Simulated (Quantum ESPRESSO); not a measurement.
# Counting the atoms in a cell of CoTe₂

CoTe₂ (space group Pnnm, No. 58); a = 5.211 Å, b = 6.236 Å and c = 3.858 Å. This is the relaxed structure, by LDA+U in Quantum ESPRESSO.

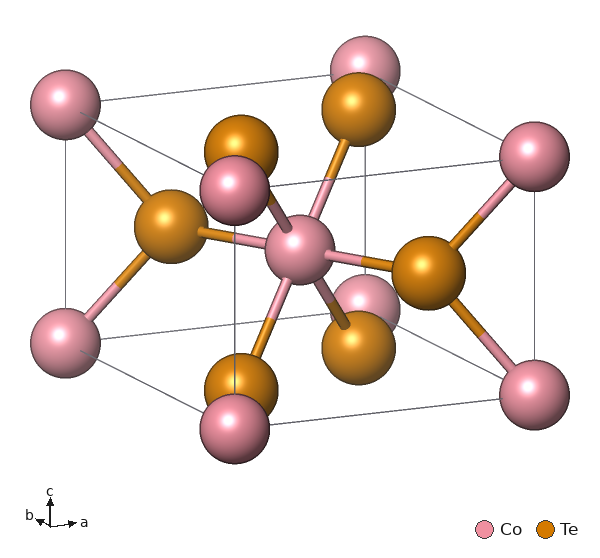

The picture shows more atoms than one cell owns: a corner is shared by eight cells, an edge by four and a face by two. That gives:

| element | place | drawn | share of each | atoms |
| --- | --- | --- | --- | --- |
| Co | at a corner | 8 | 1/8 | 1 |
| Co | inside | 1 | 1 | 1 |
| Te | on a face | 4 | 1/2 | 2 |
| Te | inside | 2 | 1 | 2 |

So the cell holds 2 Co and 4 Te, which is two formula units of CoTe₂.

Its volume is 125.38 Å³ and the atoms in it weigh 628.27 u, so the density is 628.27 × 1.6605 / 125.38 = 8.32 g/cm³.

Cost of the run (Quantum ESPRESSO's pw.x, cell relaxation, LDA+U, spin-polarised, CoTe2, 6 atoms, k-mesh 4×4×6, cutoff 612.3 eV): 9.2 min of wall time on 4 MPI ranks of Intel Xeon 6975P-C (Granite Rapids), shared host.

[This study's Quantum ESPRESSO runs used version 7.5.]
